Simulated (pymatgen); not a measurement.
# X-ray and neutron powder patterns of BP

BP (space group P6₃mc, No. 186), with a = 3.188 Å and c = 5.290 Å (computed by DFT). Both patterns were computed from this one structure by kinematic theory, for Cu Kα₁ radiation (1.5406 Å) and neutrons of 1.1545 Å (nuclear scattering alone). The axis d doesn’t depend on the wavelength, so lines of the same planes stand at the same place.

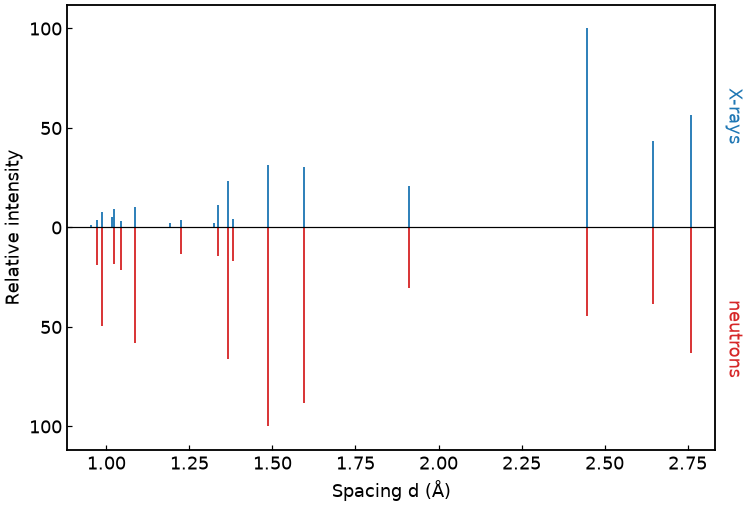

In the range that both cover, (101) (d = 2.448 Å) is the strongest line with X-rays and (103) (d = 1.486 Å) with neutrons. (103) goes from 32 % with X-rays to 100 % with neutrons. (101) goes from 100 % with X-rays to 44 % with neutrons. X-rays scatter from electrons, so P with 15 of them outweighs B with 5, and the atoms' scattering falls off towards small d. Neutrons scatter from nuclei, without such a fall-off, and with scattering lengths that have nothing to do with the number of electrons: 5.1 fm for P and 5.3 fm for B. The X-ray pattern was computed with B factors of 1.1 to 1.3 Å², the neutron pattern with the atoms at rest. Both patterns are scaled to their strongest line in the range shown; lines under about 0.5 % are missing. This is not the usual form of BP, which has the space group F4̄3m.

Run times and hardware (pymatgen, BP), all on 1 thread of Arm Neoverse V2, shared host:

| run | wall time |
| --- | --- |
| X-ray powder pattern | 1.2 s |
| neutron powder pattern | 1.2 s |
